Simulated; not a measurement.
# IrS2 (Pnma): relaxation for a chemical potential

Wanted: IrS2 (Pnma) at rest, in the settings of the defect cells.

Program: an electronic-structure code. Level of theory: plane-wave PAW DFT, PBEsol; relaxation of a reference phase for chemical potentials; PAW set soft_1. Results are calculated unless marked as measured.

**1. Set-up**

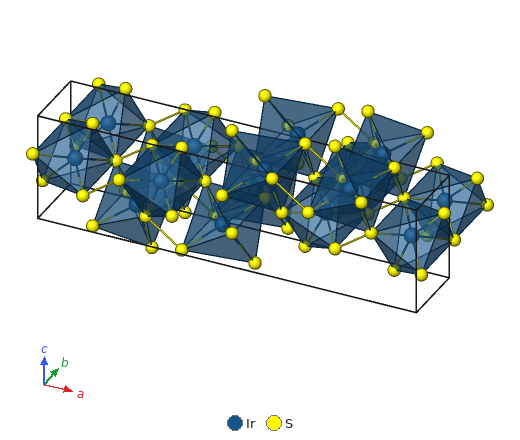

The starting structure, seen from a free direction (iridium blue, sulfur yellow). 1×2×1 cells are drawn. Some periodic images of atoms are drawn too.

**2. Reference phase**

Lattice and positions are set free, within the symmetry that the program keeps.

Contents of pbesol/input.yaml:

```yaml
crystal:
  lattice:
    - [19.9627534, 0.0, 0.0]
    - [0.0, 3.5856948, 0.0]
    - [0.0, 0.0, 5.6625295]
  atoms:
    - { symbol: Ir, position: [0.80391746, 0.25, 0.94104573] }
    - { symbol: Ir, position: [0.19608254, 0.75, 0.05895427] }
    - { symbol: Ir, position: [0.69608254, 0.75, 0.44104573] }
    - { symbol: Ir, position: [0.30391746, 0.25, 0.55895427] }
    - { symbol: Ir, position: [0.57730613, 0.25, 0.92657031] }
    - { symbol: Ir, position: [0.42269387, 0.75, 0.07342969] }
    - { symbol: Ir, position: [0.92269387, 0.75, 0.42657031] }
    - { symbol: Ir, position: [0.07730613, 0.25, 0.57342969] }
    - { symbol: S, position: [0.49136998, 0.25, 0.22292644] }
    - { symbol: S, position: [0.50863002, 0.75, 0.77707356] }
    - { symbol: S, position: [0.00863002, 0.75, 0.72292644] }
    - { symbol: S, position: [0.99136998, 0.25, 0.27707356] }
    - { symbol: S, position: [0.2635329, 0.25, 0.17863762] }
    - { symbol: S, position: [0.7364671, 0.75, 0.82136238] }
    - { symbol: S, position: [0.2364671, 0.75, 0.67863762] }
    - { symbol: S, position: [0.7635329, 0.25, 0.32136238] }
    - { symbol: S, position: [0.35884653, 0.25, 0.93695433] }
    - { symbol: S, position: [0.64115347, 0.75, 0.06304567] }
    - { symbol: S, position: [0.14115347, 0.75, 0.43695433] }
    - { symbol: S, position: [0.85884653, 0.25, 0.56304567] }
    - { symbol: S, position: [0.62342836, 0.25, 0.54604613] }
    - { symbol: S, position: [0.37657164, 0.75, 0.45395387] }
    - { symbol: S, position: [0.87657164, 0.75, 0.04604613] }
    - { symbol: S, position: [0.12342836, 0.25, 0.95395387] }
basis:
  ecutwfc: 420
  xc_grid: 2
hamiltonian:
  xc: pbesol
  pseudopotentials: { kind: paw, paw: { folder: soft_1 }, xc_functional: pbe }
kpoints:
  mp_grid: { grid: [2, 8, 5] }
scf:
  occupations: { method: fermi_dirac, width: 0.01 }
  max_iter: 150
output:
  forces: true
  stress: true
relax:
  f_tol: 0.01
  max_steps: 60
  cell: {}
checkpoint:
  write: "../pbesol.run"
  compress: false
  write_wavefunctions: false
  write_every: 100000
```

On the command line:

```sh
$ dft run input.yaml --threads 4 --pin off --max-ram 7536MiB --backend cpu --events-out ev --progress --plain --runs-dir out
```

Numbers of over 12 decimals in the logs are rounded to 6 here.

The log of the run:

```text
[... repeated set-up lines and file paths are left out, and long positions are rounded to six places ...]
Engine: dft, aarch64-unknown-linux-gnu
Pseudopotentials: kind: paw
Pseudopotential: Ir, paw, valence charge 17, recommended cutoff 420 eV (normal), soft_1/Ir.paw
Pseudopotential: S, paw, valence charge 6, recommended cutoff 420 eV (normal), soft_1/S.paw
Functional definition: PBEsol
  exchange = pbesol_x
  correlation = pbesol_c
Crystal: 24 atoms, lattice volume = 405.326 Å³
Basis set: ecut = 420 eV, 7879 PW (Γ), exchange–correlation on 270×48×80 points (8 copies of the dense FFT grid, shifted against one another)
Bands: 140, of which v1, the nominal top of the filled ones, is band 116 counted from 1 (115 counted from 0)
Symmetry: 8 space group operations
Space group: Pnma (ITA 62), of the structure as read, at distance tolerance 7.4e-5 Å
k-points: 30 of 80
Non-local potential: Ir, projectors of the file, l = 0: 3, l = 1: 2, l = 2: 2, l = 3: 1
Non-local potential: S, projectors of the file, l = 0: 2, l = 1: 2, l = 2: 1
PAW form: soft (Blöchl's): semilocal exchange-correlation on the pseudo side does not see the compensation charge
PAW frozen core: Ir, regenerated for the run's functional, and the local potential with it (the file was generated under x = pbe(κ = 0.804, μ = 0.219515), c = pbe(β = 0.066725))
PAW frozen core: S, regenerated for the run's functional, and the local potential with it (the file was generated under x = pbe(κ = 0.804, μ = 0.219515), c = pbe(β = 0.066725))
PAW one-centre angular grid: Ir, 590 points (default); XC on 64 Gauss nodes
PAW one-centre angular grid: S, 110 points (default); XC on 64 Gauss nodes
Initial density: superposition of atomic densities (chi_scale 0.1, normalization cell, long waves kept (reshape's long-wave potential 0.07 eV rms))
Initial wavefunctions: pseudopotential atomic-orbital guess
Functional: x = pbesol(κ = 0.804, μ = 0.123457), c = pbesol(β = 0.046)
SCF iter   1: F=—  HF=-108578.766325 eV  |F-HF|=—  |Δ(HF+E_count)|=         —  Δρ=6.66e-2  dr2=2.28e1  ethr=3.10e-3  ⟨swp⟩=7.4  Hψ=18763  notcnv=0  defer=76
preconditioner: auto → Resta (q_TF=auto, 2.486 Å⁻¹)  ε∞=8.8  [insulator: Δε(μ)=0.640 eV  Ē_g=8.547 eV  σ=0.010 eV  W_gap=1.00  n_scr=116 (ndim 8)  ℏωp=23.9 eV  f_vac=0.005  D(μ)=0.00/eV (n_scr^D=0)  ε∞_Penn≈8.8]
SCF iter   2: F=—  HF=-108575.166042 eV  |F-HF|=—  |Δ(HF+E_count)|=    3.60e0  Δρ=3.61e-2  dr2=6.61e0  ethr=3.10e-3  ⟨swp⟩=2.2  Hψ=5174  notcnv=0  defer=564
SCF iter   3: F=—  HF=-108573.857984 eV  |F-HF|=—  |Δ(HF+E_count)|=    1.31e0  Δρ=5.27e-3  dr2=1.23e-1  ethr=2.85e-3  ⟨swp⟩=3.1  Hψ=6936  notcnv=0  defer=561
SCF iter   4: F=—  HF=-108573.853413 eV  |F-HF|=—  |Δ(HF+E_count)|=   4.57e-3  Δρ=1.65e-3  dr2=2.29e-2  ethr=5.29e-5  ⟨swp⟩=3.2  Hψ=7429  notcnv=0  defer=572
SCF iter   5: F=—  HF=-108573.853000 eV  |F-HF|=—  |Δ(HF+E_count)|=   4.12e-4  Δρ=4.62e-4  dr2=1.47e-3  ethr=9.87e-6  ⟨swp⟩=2.5  Hψ=5841  notcnv=0  defer=572
SCF iter   6: F=—  HF=-108573.853695 eV  |F-HF|=—  |Δ(HF+E_count)|=   6.94e-4  Δρ=1.35e-4  dr2=1.33e-4  ethr=6.32e-7  ⟨swp⟩=2.0  Hψ=5741  notcnv=0  defer=572
SCF iter   7: F=—  HF=-108573.853805 eV  |F-HF|=—  |Δ(HF+E_count)|=   1.10e-4  Δρ=3.67e-5  dr2=8.88e-6  ethr=5.74e-8  ⟨swp⟩=2.0  Hψ=6140  notcnv=0  defer=572
SCF iter   8: F=—  HF=-108573.854166 eV  |F-HF|=—  |Δ(HF+E_count)|=   3.61e-4  Δρ=9.62e-6  dr2=7.21e-7  ethr=3.83e-9  ⟨swp⟩=2.0  Hψ=6190  notcnv=0  defer=572
SCF iter   9: F=-108573.854166 eV  HF=-108573.854166 eV  |F-HF|=4.51e-10  |Δ(HF+E_count)|=   2.33e-7  Δρ=2.10e-6  dr2=2.69e-8  ethr=4.31e-11  ⟨swp⟩=5.7  Hψ=15894  notcnv=0
SCF 1 converged in 9 iterations: F = -108573.854166 eV  dr2 = 2.69e-8
  greatest PAW one-centre occupation: 1.000 electrons in one spin orbital (limit 2), on the Ir atom at site 7 (counted from 0), in its partial waves of l = 0
relax step   1: F+E_penalty+E_count = -108573.85416629 eV  Δ(F+E_penalty+E_count) = +0.000e0 eV  max|allowed force component| = 2.090e-1 eV/Å  Δτ_max = 0.0000 Å  P = -4.028 GPa  Ω = 405.326 Å³  (9 SCF iters, dr2 threshold 1.00e-7 eV, accepted)
[... the SCF cycles and remarks between the steps are left out from here to the last step ...]
relax step   2: F+E_penalty+E_count = -108573.95223198 eV  Δ(F+E_penalty+E_count) = -9.807e-2 eV  max|allowed force component| = 2.241e-1 eV/Å  Δτ_max = 0.0560 Å  P = +1.186 GPa  Ω = 390.905 Å³  energy of the carried Pulay correction = +4.796e-3 eV  (7 SCF iters, dr2 threshold 2.40e-6 eV, accepted)
relax step   3: F+E_penalty+E_count = -108573.99812044 eV  Δ(F+E_penalty+E_count) = -4.589e-2 eV  max|allowed force component| = 6.774e-2 eV/Å  Δτ_max = 0.0373 Å  P = -0.048 GPa  Ω = 395.258 Å³  energy of the carried Pulay correction = +3.330e-3 eV  (7 SCF iters, dr2 threshold 2.40e-6 eV, accepted)
relax step   4: F+E_penalty+E_count = -108573.99946918 eV  Δ(F+E_penalty+E_count) = -1.349e-3 eV  max|allowed force component| = 3.346e-2 eV/Å  Δτ_max = 0.0035 Å  P = -0.027 GPa  Ω = 395.086 Å³  energy of the carried Pulay correction = +3.388e-3 eV  (6 SCF iters, dr2 threshold 2.87e-7 eV, accepted)
relax step   5: F+E_penalty+E_count = -108573.99984906 eV  Δ(F+E_penalty+E_count) = -3.799e-4 eV  max|allowed force component| = 1.087e-2 eV/Å  Δτ_max = 0.0022 Å  P = +0.016 GPa  Ω = 394.922 Å³  energy of the carried Pulay correction = +3.443e-3 eV  (6 SCF iters, dr2 threshold 7.00e-8 eV, accepted)
relax step   6: F+E_penalty+E_count = -108573.99988609 eV  Δ(F+E_penalty+E_count) = -3.703e-5 eV  max|allowed force component| = 2.702e-3 eV/Å  Δτ_max = 0.0008 Å  P = +0.002 GPa  Ω = 394.964 Å³  energy of the carried Pulay correction = +3.429e-3 eV  (7 SCF iters, dr2 threshold 7.38e-9 eV, accepted)
Initial wavefunctions: pseudopotential atomic-orbital guess (no wavefunctions were taken with the density)
iter 1 solved again at ethr=3.41e-7 eV; its pass at ethr=3.10e-3 eV (dr2=7.91e-4 eV) is discarded
SCF iter   1: F=—  HF=-108573.996166 eV  |F-HF|=—  |Δ(HF+E_count)|=         —  Δρ=4.43e-5  dr2=1.17e-6  ethr=3.41e-7  ⟨swp⟩=5.2  Hψ=32758  notcnv=0
SCF iter   2: F=—  HF=-108573.996493 eV  |F-HF|=—  |Δ(HF+E_count)|=   3.27e-4  Δρ=2.31e-5  dr2=2.92e-7  ethr=5.04e-10  ⟨swp⟩=3.2  Hψ=9706  notcnv=0
SCF iter   3: F=—  HF=-108573.996493 eV  |F-HF|=—  |Δ(HF+E_count)|=   3.32e-7  Δρ=3.39e-6  dr2=5.47e-8  ethr=1.26e-10  ⟨swp⟩=2.2  Hψ=7509  notcnv=0
SCF iter   4: F=—  HF=-108573.996493 eV  |F-HF|=—  |Δ(HF+E_count)|=   4.31e-9  Δρ=6.35e-7  dr2=1.14e-9  ethr=2.36e-11  ⟨swp⟩=2.8  Hψ=6871  notcnv=0
SCF iter   5: F=—  HF=-108573.996493 eV  |F-HF|=—  |Δ(HF+E_count)|=  1.46e-11  Δρ=2.83e-7  dr2=2.72e-10  ethr=1.00e-12  ⟨swp⟩=5.7  Hψ=15645  notcnv=0
SCF iter   6: F=-108573.996493 eV  HF=-108573.996493 eV  |F-HF|=5.82e-11  |Δ(HF+E_count)|=    0.00e0  Δρ=1.16e-7  dr2=8.32e-11  ethr=1.00e-12  ⟨swp⟩=4.0  Hψ=13074  notcnv=0
SCF 7 converged in 6 iterations: F = -108573.996493 eV  dr2 = 8.32e-11
relax step   7: F+E_penalty+E_count = -108573.99649299 eV  Δ(F+E_penalty+E_count) = +3.393e-3 eV  max|allowed force component| = 2.757e-3 eV/Å  Δτ_max = 0.0000 Å  P = +0.001 GPa  Ω = 394.964 Å³  stress off target by 1.09e-2 GPa  SCF on the basis re-selected at this cell (its energy is not comparable with the rows above)  (6 SCF iters)
basis re-selected at this cell: Δ(F+E_penalty+E_count) = +3.393e-3 eV, ΔP = -0.000 GPa vs the last step (what re-selecting the basis moved, of the pressure what is left beyond the Pulay correction that the steps carried, after the strain that the cell walked [...]
SCF converged after 6 iterations
Free energy (F): -108573.996493 eV
Harris-Foulkes:  -108573.996493 eV  (|F-HF|=5.82e-11)
Internal energy: -108573.996493 eV  (E = F + TS)
E sigma→0 (E₀):  -108573.996493 eV
Fermi energy:    13.229264 eV
--- Per-component energies (eV) ---
  E_band       = -1886.006404
  E_kinetic    = 6034.665985
  E_local      = -18671.955337  (includes V_loc(G=0)·N_el)
  E_nonlocal   = 2096.810693
  E_hartree    = 7229.599351
  E_xc         = -3248.263870
  E_vxc        = -3383.495126  (∫ρ·V_xc dr)
  E_paw        = -82517.644180  (= ΣΔE_a)
  E_vpaw       = -2421.233508  (= ΣTr[D̂ρ^β])
  E_aug_tail   = 0.002840  (compensation charges beyond the density's cutoff)
  E_ewald      = -19500.325948
  E_core_change = 3.113975  (= ΣΔE_core)
  E_smearing   = -0.000000  (= −TS)
  E_closure    = 0.000000  (closes the sum)
  Σ components = -108573.996493   (vs F -108573.996493, Δ=0.00e0)
--- Forces (eV/Å), atoms counted from 1 ---
  atom   1  Ir    -0.00145080     0.00000000    -0.00009190
  atom   2  Ir     0.00145080     0.00000000     0.00009190
  atom   3  Ir     0.00145080     0.00000000    -0.00009190
  atom   4  Ir    -0.00145080     0.00000000     0.00009190
  atom   5  Ir     0.00143433     0.00000000     0.00144753
  atom   6  Ir    -0.00143433     0.00000000    -0.00144753
  atom   7  Ir    -0.00143433     0.00000000     0.00144753
  atom   8  Ir     0.00143433     0.00000000    -0.00144753
  atom   9  S      0.00174528     0.00000000    -0.00012513
  atom  10  S     -0.00174528     0.00000000     0.00012513
  atom  11  S     -0.00174528     0.00000000    -0.00012513
  atom  12  S      0.00174528     0.00000000     0.00012513
  atom  13  S     -0.00131219     0.00000000     0.00161061
  atom  14  S      0.00131219     0.00000000    -0.00161061
  atom  15  S      0.00131219     0.00000000     0.00161061
  atom  16  S     -0.00131219     0.00000000    -0.00161061
  atom  17  S      0.00135356     0.00000000    -0.00091648
  atom  18  S     -0.00135356     0.00000000     0.00091648
  atom  19  S     -0.00135356     0.00000000    -0.00091648
  atom  20  S      0.00135356     0.00000000     0.00091648
  atom  21  S     -0.00275661     0.00000000    -0.00023324
  atom  22  S      0.00275661     0.00000000     0.00023324
  atom  23  S      0.00275661     0.00000000    -0.00023324
  atom  24  S     -0.00275661     0.00000000     0.00023324
  max |Σ_I F_I| component: 2.98e-19 eV/Å
--- Stress (GPa, compression-positive) ---
        0.010949       0.000000       0.000000
        0.000000      -0.005581       0.000000
        0.000000       0.000000      -0.001608
  P = ⅓ Tr σ = 0.0013 GPa (0.013 kbar)
--- Relaxed structure (6 steps of the walk, 6 accepted, 1 SCFs on fresh bases) ---
  F+E_penalty+E_count = -108573.99649299 eV   max|allowed force component| = 2.757e-3 eV/Å   (the final SCF, on the basis selected at the relaxed cell)
  cell:  # Å, volume = 394.9636 Å³
    - [19.714960, 0, 0]
    - [0, 3.575537, 0]
    - [0, 0, 5.602990]
  atoms:
    - { symbol: Ir, position: [0.804029, 0.25, 0.937036] }
    - { symbol: Ir, position: [0.195971, 0.75, 0.062964] }
    - { symbol: Ir, position: [0.695971, 0.75, 0.437036] }
    - { symbol: Ir, position: [0.304029, 0.25, 0.562964] }
    - { symbol: Ir, position: [0.577691, 0.25, 0.925847] }
    - { symbol: Ir, position: [0.422309, 0.75, 0.074153] }
    - { symbol: Ir, position: [0.922309, 0.75, 0.425847] }
    - { symbol: Ir, position: [0.077691, 0.25, 0.574153] }
    - { symbol: S, position: [0.491333, 0.25, 0.224341] }
    - { symbol: S, position: [0.508667, 0.75, 0.775659] }
    - { symbol: S, position: [0.008667, 0.75, 0.724341] }
    - { symbol: S, position: [0.991333, 0.25, 0.275659] }
    - { symbol: S, position: [0.262952, 0.25, 0.182193] }
    - { symbol: S, position: [0.737048, 0.75, 0.817807] }
    - { symbol: S, position: [0.237048, 0.75, 0.682193] }
    - { symbol: S, position: [0.762952, 0.25, 0.317807] }
    - { symbol: S, position: [0.359148, 0.25, 0.939058] }
    - { symbol: S, position: [0.640852, 0.75, 0.060942] }
    - { symbol: S, position: [0.140852, 0.75, 0.439058] }
    - { symbol: S, position: [0.859148, 0.25, 0.560942] }
    - { symbol: S, position: [0.623034, 0.25, 0.543102] }
    - { symbol: S, position: [0.376966, 0.75, 0.456898] }
    - { symbol: S, position: [0.876966, 0.75, 0.043102] }
    - { symbol: S, position: [0.123034, 0.25, 0.956898] }
```

Run time: 3.6 min. Hardware: 4 threads of Arm Neoverse V1, shared host; peak memory 2 GiB; 14 min of CPU time.

Step by step:

```
step  energy less that of the first step (eV)  largest force component (eV/Å)  pressure (GPa)  volume (Å³)
   1                                   0.0000                          0.2090           -4.03       405.33
   2                                  -0.0981                          0.2241            1.19       390.91
   3                                  -0.1440                          0.0677           -0.05       395.26
   4                                  -0.1453                          0.0335           -0.03       395.09
   5                                  -0.1457                          0.0109            0.02       394.92
   6                                  -0.1457                          0.0027            0.00       394.96
  7*                                  -0.1423                          0.0028            0.00       394.96
```

Relaxation steps marked * repeat the geometry before them on a plane-wave basis chosen anew for their cell, so energy and pressure can jump there.

Forces are held to the 8 operations that the run works with; a distortion that breaks them can't arise in this run.

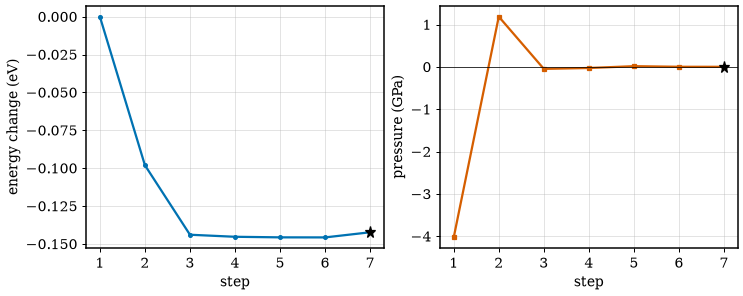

Energy and pressure along the relaxation. Stars mark steps on a basis chosen anew.

```
conventional cell, symmetrised  before   after  change
                         a (Å)  19.963  19.715  -1.2 %
                         b (Å)   3.586   3.576  -0.3 %
                         c (Å)   5.663   5.603  -1.1 %
              volume (Å³/atom)   16.89   16.46  -2.6 %
```

The atoms that moved most (Å, as changes of fractional coordinates times the final cell):

```
atom      dx     dy      dz  length
 S13  -0.011  0.000   0.020   0.023
 S15   0.011  0.000   0.020   0.023
 S14   0.011  0.000  -0.020   0.023
 S16  -0.011  0.000  -0.020   0.023
 Ir4   0.002  0.000   0.022   0.023
 Ir2  -0.002  0.000   0.022   0.023
 Ir1   0.002  0.000  -0.022   0.023
 Ir3  -0.002  0.000  -0.022   0.023
```

The relaxed structure:

```xyz
24
Lattice="19.7150 0.0000 0.0000 0.0000 3.5755 0.0000 0.0000 0.0000 5.6030" Properties=species:S:1:pos:R:3 pbc="T T T"
Ir   15.8514    0.8939    5.2502
Ir    3.8636    2.6817    0.3528
Ir   13.7210    2.6817    2.4487
Ir    5.9939    0.8939    3.1543
Ir   11.3892    0.8939    5.1875
Ir    8.3258    2.6817    0.4155
Ir   18.1833    2.6817    2.3860
Ir    1.5317    0.8939    3.2170
S     9.6866    0.8939    1.2570
S    10.0283    2.6817    4.3460
S     0.1709    2.6817    4.0585
S    19.5441    0.8939    1.5445
S     5.1841    0.8939    1.0208
S    14.5309    2.6817    4.5822
S     4.6734    2.6817    3.8223
S    15.0416    0.8939    1.7807
S     7.0806    0.8939    5.2615
S    12.6344    2.6817    0.3415
S     2.7769    2.6817    2.4600
S    16.9381    0.8939    3.1430
S    12.2831    0.8939    3.0430
S     7.4319    2.6817    2.5600
S    17.2894    2.6817    0.2415
S     2.4256    0.8939    5.3615
```

Numbers from this step:

```
energy per atom on the program's zero : -4523.9165 eV
```

The relaxation ends with a largest force component of 0.0028 eV/Å and a pressure of 0.00 GPa.

**3. What came out**

| Quantity | Value |
| --- | --- |
| formation energy from Ir (fcc) and S (Pnnm) | -0.515 eV/atom |
| volume per atom, start and end | 16.89 and 16.46 Å³ |
| cell vectors at the end, lengths | 19.715, 3.576, 5.603 Å |

In words: The cell shrank by 2.6 % in volume. From the first step to the last the energy fell by 0.142 eV, across changes of basis, and the largest move was 0.023 Å (S13 and 7 other atoms alike). The energy per atom is on the program's own zero and has a meaning only in differences between runs alike.

[Logs are printed without paths, hosts, clocks, repeated set-up lines and the standing remarks that a program may print on its own settings, such as how far it seeks lower states.]

[Elemental Th, Pa, Ac and Ra were run at their measured lattice, without relaxation.]

[Hosts, paths, dates, database ids (printed as entryN), source tags and the programs' standing remarks are cut or masked in the printed files.]
